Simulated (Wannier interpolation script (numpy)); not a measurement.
# Spin Hall conductivity of Rh by two programs

Rhodium (Rh), cubic, space group Fm3̄m (No. 225); a = 3.796 Å. The same cell went through two programs with PBE and spin–orbit coupling: the unnamed code with norm-conserving potentials and a cutoff of 960 eV, Quantum ESPRESSO with norm-conserving potentials and 1020 eV. Both sets of Wannier functions (6 × 6 × 6 k-points) were summed by one script, so the plot compares the states and their Wannier functions, not the sum. Here σ^z_xy means spin along z carried along x by a field along y, in units of (ħ/e) S/cm; papers that use ħ/2e print twice the number.

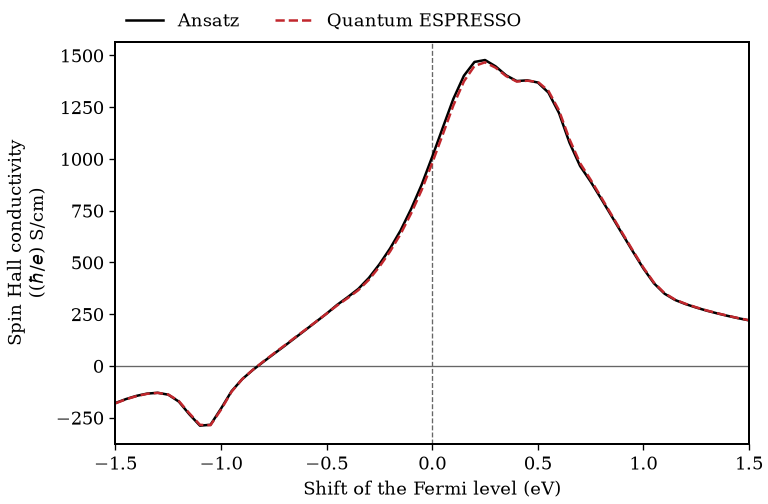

At the Fermi level the spin Hall conductivity σ^z_xy is 1010 with the unnamed code and 980 (ħ/e) S/cm with Quantum ESPRESSO. Over the range shown the curves lie at most 33 (ħ/e) S/cm apart, at +0.05 eV, or 2 % of the largest value. Impurity scattering (skew scattering, side jump) isn't included.

Values given without a source come from calculations.

Measured cost of this study's runs, whether or not they are used above (PBE, spin-orbit, Rh, 1 atom), on shared hosts:

| program | run | k-mesh | cutoff | hardware | wall time |
| --- | --- | --- | --- | --- | --- |
| Wannier interpolation script | sums over meshes up to 144×144×144 | 6×6×6 | 960 eV | 2 threads of Intel Xeon 6975P-C (Granite Rapids) | 54 s |
| Quantum ESPRESSO's pw.x | SCF | 9×9×9 | 1020.4 eV | 2 MPI ranks of Intel Xeon 6975P-C (Granite Rapids) | 8.5 s |
| Quantum ESPRESSO's pw.x | states at fixed density | 6×6×6 | 1020.4 eV | 2 MPI ranks of Intel Xeon 6975P-C (Granite Rapids) | 62 s |
| Wannier interpolation script | sums over meshes up to 144×144×144 | 6×6×6 | 1020.4 eV | 2 threads of Intel Xeon 6975P-C (Granite Rapids) | 49 s |

Each time is that of one step. Some steps read the files of earlier runs, which need not all be listed here.
